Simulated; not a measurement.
# Preparing KPF6 (R-3) as a host crystal

Aim: the runs on the perfect crystal KPF6 (R-3) that a defect calculation needs first.

Program: an electronic-structure code. Level of theory: plane-wave PAW DFT, PBEsol; single point of the host's primitive cell on a dense mesh, in the first sound run; inputs show where later runs differ. Results are calculated unless marked as measured.

### Step 1. Set-up

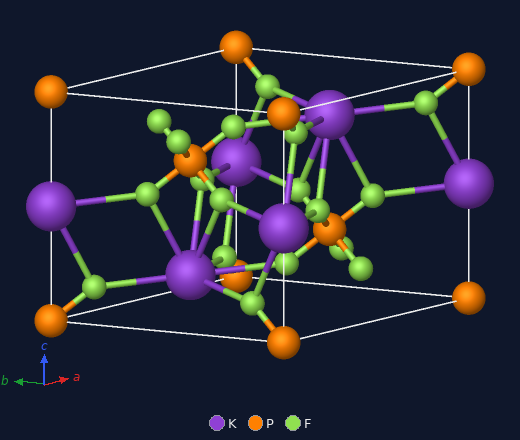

Start, viewed from a free direction; potassium purple, phosphorus orange, fluorine green. This picture shows the conventional cell, with its axes. Bonds to atoms that aren't drawn are left out. Some periodic images of atoms are drawn too.

### Step 2. Primitive cell on a dense mesh

A dense mesh gives the host's converged energy, against which the supercell's sampling is tested.

Input file dense/input.yaml:

```yaml
crystal:
  lattice:
    - [3.6529428032, 2.1090275107, 2.3586956898]
    - [-3.6529428032, 2.1090275107, 2.3586956898]
    - [0.0, -4.2180550215, 2.3586956898]
  atoms:
    - { symbol: K, position: [0.5, 0.5, 0.5] }
    - { symbol: P, position: [1.0, 0.0, 0.0] }
    - { symbol: F, position: [0.2489950545, 0.9250307762, 0.2268397991] }
    - { symbol: F, position: [0.2268397991, 0.2489950545, 0.9250307762] }
    - { symbol: F, position: [0.0749692238, 0.7731602009, 0.7510049455] }
    - { symbol: F, position: [0.7731602009, 0.7510049455, 0.0749692238] }
    - { symbol: F, position: [0.7510049455, 0.0749692238, 0.7731602009] }
    - { symbol: F, position: [0.9250307762, 0.2268397991, 0.2489950545] }
basis:
  ecutwfc: 420
  xc_grid: 2
hamiltonian:
  xc: pbesol
kpoints:
  mp_grid: { grid: [6, 6, 6] }
scf:
  occupations: { method: fermi_dirac, width: 0.01 }
  max_iter: 80
```

Run with:

```
> dft run input.yaml --threads 8 --pin off --max-ram 22609MiB --backend cpu --events-out ev --progress --plain --runs-dir out
```

Numbers of over 12 decimals in the logs are rounded to 6 here.

Log:

```text
Engine: dft, aarch64-unknown-linux-gnu
Pseudopotentials: kind: paw
Pseudopotential: K, paw, valence charge 9, recommended cutoff 420 eV (normal), K.paw
Pseudopotential: P, paw, valence charge 5, recommended cutoff 420 eV (normal), P.paw
Pseudopotential: F, paw, valence charge 7, recommended cutoff 420 eV (normal), F.paw
Functional definition: PBEsol
  exchange = pbesol_x
  correlation = pbesol_c
Crystal: 8 atoms, lattice volume = 109.031 Å³
Basis set: ecut = 420 eV, 2107 PW (Γ), exchange–correlation on 72×72×72 points (8 copies of the dense FFT grid, shifted against one another)
Bands: 36, of which v1, the nominal top of the filled ones, is band 28 counted from 1 (27 counted from 0)
Symmetry: 6 space group operations
Space group: R-3 (ITA 148), of the structure as read, at distance tolerance 4.8e-5 Å
k-points: 40 of 216
Non-local potential: K, projectors of the file, l = 0: 3, l = 1: 2, l = 2: 2
Non-local potential: P, projectors of the file, l = 0: 2, l = 1: 2, l = 2: 2
Non-local potential: F, projectors of the file, l = 0: 2, l = 1: 2, l = 2: 1
PAW form: soft (Blöchl's): semilocal exchange-correlation on the pseudo side does not see the compensation charge
PAW frozen core: K, regenerated for the run's functional, and the local potential with it (the file was generated under x = pbe(κ = 0.804, μ = 0.219515), c = pbe(β = 0.066725))
PAW frozen core: P, regenerated for the run's functional, and the local potential with it (the file was generated under x = pbe(κ = 0.804, μ = 0.219515), c = pbe(β = 0.066725))
PAW frozen core: F, regenerated for the run's functional, and the local potential with it (the file was generated under x = pbe(κ = 0.804, μ = 0.219515), c = pbe(β = 0.066725))
PAW one-centre angular grid: K, 110 points (default); XC on 64 Gauss nodes
PAW one-centre angular grid: P, 110 points (default); XC on 64 Gauss nodes
PAW one-centre angular grid: F, 110 points (default); XC on 64 Gauss nodes
Initial density: superposition of atomic densities (neutral atoms: chi_scale 0, normalization atom), corrected by the library's trained network
Initial wavefunctions: pseudopotential atomic-orbital guess
Functional: x = pbesol(κ = 0.804, μ = 0.123457), c = pbesol(β = 0.046)
SCF iter   1: F=—  HF=-7064.727854 eV  |F-HF|=—  |Δ(HF+E_count)|=         —  Δρ=1.23e-2  dr2=9.52e-2  ethr=1.77e-3  ⟨swp⟩=8.2  Hψ=7624  notcnv=0
preconditioner: auto → Resta (q_TF=auto, 2.442 Å⁻¹)  ε∞=2.8  [insulator: Δε(μ)=7.113 eV  Ē_g=19.678 eV  σ=0.010 eV  W_gap=1.00  n_scr=24 (ndim 8)  ℏωp=26.6 eV  f_vac=0.187  D(μ)=0.00/eV (n_scr^D=0)  ε∞_Penn≈2.8]
SCF iter   2: F=—  HF=-7064.697170 eV  |F-HF|=—  |Δ(HF+E_count)|=   3.07e-2  Δρ=1.66e-3  dr2=1.05e-3  ethr=1.70e-4  ⟨swp⟩=3.0  Hψ=3121  notcnv=0  defer=79
SCF iter   3: F=—  HF=-7064.697299 eV  |F-HF|=—  |Δ(HF+E_count)|=   1.29e-4  Δρ=8.07e-4  dr2=3.73e-4  ethr=1.88e-6  ⟨swp⟩=2.3  Hψ=2378  notcnv=0  defer=39
automatic band count: iteration 3 solves 35 bands in place of 36: the levels show a gap, and the empty bands left out lie too high to hold charge; the band table lists the bands solved (type scf.n_extra_bands for more)
SCF iter   4: F=—  HF=-7064.697414 eV  |F-HF|=—  |Δ(HF+E_count)|=   1.15e-4  Δρ=3.57e-4  dr2=6.40e-5  ethr=6.65e-7  ⟨swp⟩=2.0  Hψ=2273  notcnv=0  defer=39
SCF iter   5: F=—  HF=-7064.697429 eV  |F-HF|=—  |Δ(HF+E_count)|=   1.46e-5  Δρ=8.14e-5  dr2=3.10e-6  ethr=1.14e-7  ⟨swp⟩=2.0  Hψ=2368  notcnv=0  defer=39
SCF iter   6: F=-7064.697430 eV  HF=-7064.697430 eV  |F-HF|=2.92e-9  |Δ(HF+E_count)|=   1.16e-6  Δρ=8.24e-6  dr2=5.41e-8  ethr=1.95e-10  ⟨swp⟩=2.0  Hψ=4847  notcnv=0
SCF 1 converged in 6 iterations: F = -7064.697430 eV  dr2 = 5.41e-8
  greatest PAW one-centre occupation: 0.986 electrons in one spin orbital (limit 2), on the K atom at site 0 (counted from 0), in its partial waves of l = 0
SCF converged after 6 iterations
Free energy (F): -7064.697430 eV
Harris-Foulkes:  -7064.697430 eV  (|F-HF|=2.92e-9)
Internal energy: -7064.697430 eV  (E = F + TS)
E sigma→0 (E₀):  -7064.697430 eV
Fermi energy:    4.118013 eV
--- Per-component energies (eV) ---
  E_band       = -435.486805
  E_kinetic    = 1576.883925
  E_local      = -4759.447148  (includes V_loc(G=0)·N_el)
  E_nonlocal   = 483.818769
  E_hartree    = 1766.044382
  E_xc         = -668.736015
  E_vxc        = -836.125007  (∫ρ·V_xc dr)
  E_paw        = -2478.235228  (= ΣΔE_a)
  E_vpaw       = -432.730978  (= ΣTr[D̂ρ^β])
  E_aug_tail   = 0.012407  (compensation charges beyond the density's cutoff)
  E_ewald      = -2985.447160
  E_core_change = 0.408637  (= ΣΔE_core)
  E_smearing   = -0.000000  (= −TS)
  E_closure    = -0.000000  (closes the sum)
  Σ components = -7064.697430   (vs F -7064.697430, Δ=0.00e0)
```

It took 1.9 s on 8 threads of Arm Neoverse V2, shared host; peak memory 0.52 GiB.

### Step 3. Self-consistent run

This step: plane-wave PAW DFT, PBEsol; single point of the defect-free supercell, a test of its k-points.

System of this step: KPF6 (R-3). The cell holds 64 atoms: 8 K, 8 P and 48 F. Its edges and angles: a = 9.665 Å, b = 9.665 Å, c = 9.665 Å, α = 98.2°, β = 98.2°, γ = 98.2°.

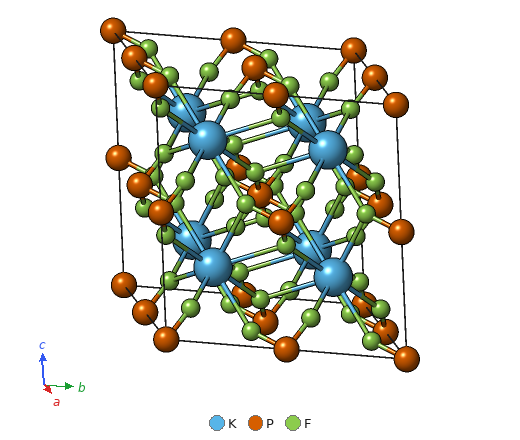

The cell of this step (potassium blue, phosphorus orange, fluorine green). Bonds to atoms that aren't drawn are left out. Some periodic images of atoms are drawn too.

Input file pristine.sampling/input.yaml:

```yaml
crystal:
  lattice:
    - [7.3058856063, 4.2180550215, 4.7173913795]
    - [-7.3058856063, 4.2180550215, 4.7173913795]
    - [0.0, -8.436110043, 4.7173913795]
  atoms:
    - { symbol: K, position: [0.25, 0.25, 0.25] }
    - { symbol: P, position: [0.0, 0.0, 0.0] }
    - { symbol: F, position: [0.1244975272, 0.4625153881, 0.1134198996] }
    - { symbol: F, position: [0.1134198996, 0.1244975272, 0.4625153881] }
    - { symbol: F, position: [0.0374846119, 0.3865801004, 0.3755024728] }
    - { symbol: F, position: [0.3865801004, 0.3755024728, 0.0374846119] }
    - { symbol: F, position: [0.3755024728, 0.0374846119, 0.3865801004] }
    - { symbol: F, position: [0.4625153881, 0.1134198996, 0.1244975272] }
    - { symbol: K, position: [0.25, 0.25, 0.75] }
    - { symbol: P, position: [0.0, 0.0, 0.5] }
    - { symbol: F, position: [0.1244975272, 0.4625153881, 0.6134198996] }
    - { symbol: F, position: [0.1134198996, 0.1244975272, 0.9625153881] }
    - { symbol: F, position: [0.0374846119, 0.3865801004, 0.8755024728] }
    - { symbol: F, position: [0.3865801004, 0.3755024728, 0.5374846119] }
    - { symbol: F, position: [0.3755024728, 0.0374846119, 0.8865801004] }
    - { symbol: F, position: [0.4625153881, 0.1134198996, 0.6244975272] }
    - { symbol: K, position: [0.25, 0.75, 0.25] }
    - { symbol: P, position: [0.0, 0.5, 0.0] }
    - { symbol: F, position: [0.1244975272, 0.9625153881, 0.1134198996] }
    - { symbol: F, position: [0.1134198996, 0.6244975272, 0.4625153881] }
    - { symbol: F, position: [0.0374846119, 0.8865801004, 0.3755024728] }
    - { symbol: F, position: [0.3865801004, 0.8755024728, 0.0374846119] }
    - { symbol: F, position: [0.3755024728, 0.5374846119, 0.3865801004] }
    - { symbol: F, position: [0.4625153881, 0.6134198996, 0.1244975272] }
    - { symbol: K, position: [0.25, 0.75, 0.75] }
    - { symbol: P, position: [0.0, 0.5, 0.5] }
    - { symbol: F, position: [0.1244975272, 0.9625153881, 0.6134198996] }
    - { symbol: F, position: [0.1134198996, 0.6244975272, 0.9625153881] }
    - { symbol: F, position: [0.0374846119, 0.8865801004, 0.8755024728] }
    - { symbol: F, position: [0.3865801004, 0.8755024728, 0.5374846119] }
    - { symbol: F, position: [0.3755024728, 0.5374846119, 0.8865801004] }
    - { symbol: F, position: [0.4625153881, 0.6134198996, 0.6244975272] }
    - { symbol: K, position: [0.75, 0.25, 0.25] }
    - { symbol: P, position: [0.5, 0.0, 0.0] }
    - { symbol: F, position: [0.6244975272, 0.4625153881, 0.1134198996] }
    - { symbol: F, position: [0.6134198996, 0.1244975272, 0.4625153881] }
    - { symbol: F, position: [0.5374846119, 0.3865801004, 0.3755024728] }
    - { symbol: F, position: [0.8865801004, 0.3755024728, 0.0374846119] }
    - { symbol: F, position: [0.8755024728, 0.0374846119, 0.3865801004] }
    - { symbol: F, position: [0.9625153881, 0.1134198996, 0.1244975272] }
    - { symbol: K, position: [0.75, 0.25, 0.75] }
    - { symbol: P, position: [0.5, 0.0, 0.5] }
    - { symbol: F, position: [0.6244975272, 0.4625153881, 0.6134198996] }
    - { symbol: F, position: [0.6134198996, 0.1244975272, 0.9625153881] }
    - { symbol: F, position: [0.5374846119, 0.3865801004, 0.8755024728] }
    - { symbol: F, position: [0.8865801004, 0.3755024728, 0.5374846119] }
    - { symbol: F, position: [0.8755024728, 0.0374846119, 0.8865801004] }
    - { symbol: F, position: [0.9625153881, 0.1134198996, 0.6244975272] }
    - { symbol: K, position: [0.75, 0.75, 0.25] }
    - { symbol: P, position: [0.5, 0.5, 0.0] }
    - { symbol: F, position: [0.6244975272, 0.9625153881, 0.1134198996] }
    - { symbol: F, position: [0.6134198996, 0.6244975272, 0.4625153881] }
    - { symbol: F, position: [0.5374846119, 0.8865801004, 0.3755024728] }
    - { symbol: F, position: [0.8865801004, 0.8755024728, 0.0374846119] }
    - { symbol: F, position: [0.8755024728, 0.5374846119, 0.3865801004] }
    - { symbol: F, position: [0.9625153881, 0.6134198996, 0.1244975272] }
    - { symbol: K, position: [0.75, 0.75, 0.75] }
    - { symbol: P, position: [0.5, 0.5, 0.5] }
    - { symbol: F, position: [0.6244975272, 0.9625153881, 0.6134198996] }
    - { symbol: F, position: [0.6134198996, 0.6244975272, 0.9625153881] }
    - { symbol: F, position: [0.5374846119, 0.8865801004, 0.8755024728] }
    - { symbol: F, position: [0.8865801004, 0.8755024728, 0.5374846119] }
    - { symbol: F, position: [0.8755024728, 0.5374846119, 0.8865801004] }
    - { symbol: F, position: [0.9625153881, 0.6134198996, 0.6244975272] }
basis:
  ecutwfc: 420
  xc_grid: 2
hamiltonian:
  xc: pbesol
kpoints:
  mp_grid: { grid: [1, 1, 1], shift: [0.25, 0.25, 0.25] }
scf:
  occupations: { method: fermi_dirac, width: 0.01 }
  max_iter: 80
```

Log:

```text
[...]
Crystal: 64 atoms, lattice volume = 872.245 Å³
Basis set: ecut = 420 eV, 17013 PW (Γ), exchange–correlation on 144×144×144 points (8 copies of the dense FFT grid, shifted against one another)
Bands: 288, of which v1, the nominal top of the filled ones, is band 224 counted from 1 (223 counted from 0)
Symmetry: 48 space group operations
[...]
k-points: 1
[...]
SCF iter   1: F=—  HF=-56517.824911 eV  |F-HF|=—  |Δ(HF+E_count)|=         —  Δρ=1.24e-2  dr2=7.64e-1  ethr=1.77e-3  ⟨swp⟩=7.0  Hψ=1366  notcnv=0  defer=43
[...]
SCF iter   6: F=-56517.577578 eV  HF=-56517.577578 eV  |F-HF|=5.68e-8  |Δ(HF+E_count)|=   7.51e-6  Δρ=6.35e-6  dr2=2.70e-7  ethr=1.95e-10  ⟨swp⟩=2.0  Hψ=893  notcnv=0
SCF 1 converged in 6 iterations: F = -56517.577578 eV  dr2 = 2.70e-7
[...]
SCF converged after 6 iterations
Free energy (F): -56517.577578 eV
[...]
Internal energy: -56517.577578 eV  (E = F + TS)
E sigma→0 (E₀):  -56517.577578 eV
Fermi energy:    4.393261 eV
[...]
```

It took 6.7 s on 8 threads; peak memory 1.5 GiB; 19 s of CPU time.

This step gave:

| Item | Value |
| --- | --- |
| energy over dense mesh | 2.91e-5 eV/atom |

(Part 1 of 2 ends here.)

[Logs are printed without paths, hosts, clocks, repeated set-up lines and the standing remarks that a program may print on its own settings, such as how far it seeks lower states.]

[Hosts, paths, dates, database ids (printed as entryN), source tags and the programs' standing remarks are cut or masked in the printed files.]

[Runs of the host that timed out are not shown.]

[For some hosts the program warned that the k-mesh of the response run may be too coarse for force constants and the static dielectric constant; such warnings are not always shown.]
